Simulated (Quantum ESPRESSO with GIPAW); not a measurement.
# ¹³C powder pattern of ScAlCO at rest

ScAlCO (space group P6₃mc, No. 186). GIPAW with PBEsol, as programmed for Quantum ESPRESSO, gave the shielding tensors, after the atoms had been relaxed in the given cell. Shifts (zero: tetramethylsilane) follow from the shieldings by a line fitted to 5 measured values of other solids, which scatter about it by 0.8 ppm. The plot shows what the C site would give in a powder that doesn't spin, from the shielding tensor alone; couplings to other nuclei are left out, and 2.0 ppm of broadening is added.

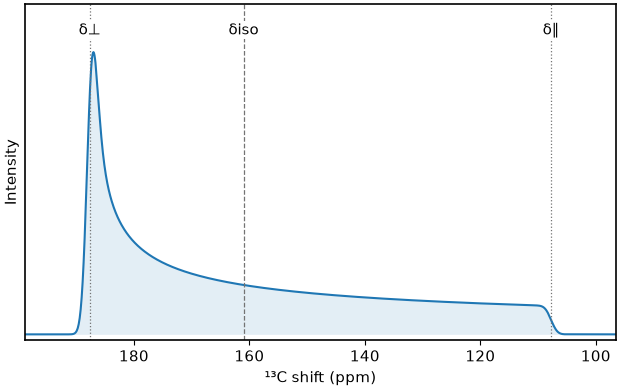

Each C atom has three Al and three Sc at 2.04 to 2.33 Å. Two of the three principal shifts coincide, so the pattern has one high edge at δ⊥ = 187.7 ppm, where the field lies across the unique axis, and runs out at δ∥ = 107.7 ppm, where it lies along it. Far more crystallites have the axis across the field than along it, which is why the edge at δ⊥ is the high one. The span is 80.0 ppm; the mean of the three, 161.0 ppm, is where the line stands under fast magic-angle spinning. Whether ScAlCO takes this structure at room conditions isn't tested here.

Values given without a source come from calculations.

Wall times in the study that this comes from, which may hold more runs than are used here (PBEsol, ScAlCO, 8 atoms, k-mesh 12×12×4, cutoff 60 Ry), all on 4 MPI ranks of Intel Xeon Gold 6455B (Sapphire Rapids), shared host:

| program | run | wall time |
| --- | --- | --- |
| Quantum ESPRESSO's pw.x | SCF | 2.6 min |
| Quantum ESPRESSO's gipaw.x | NMR shieldings | 14 min |

Each time is that of one step. Some steps read the files of earlier runs, which need not all be listed here.

[This study's Quantum ESPRESSO runs used a patched development version (8.0dev).]
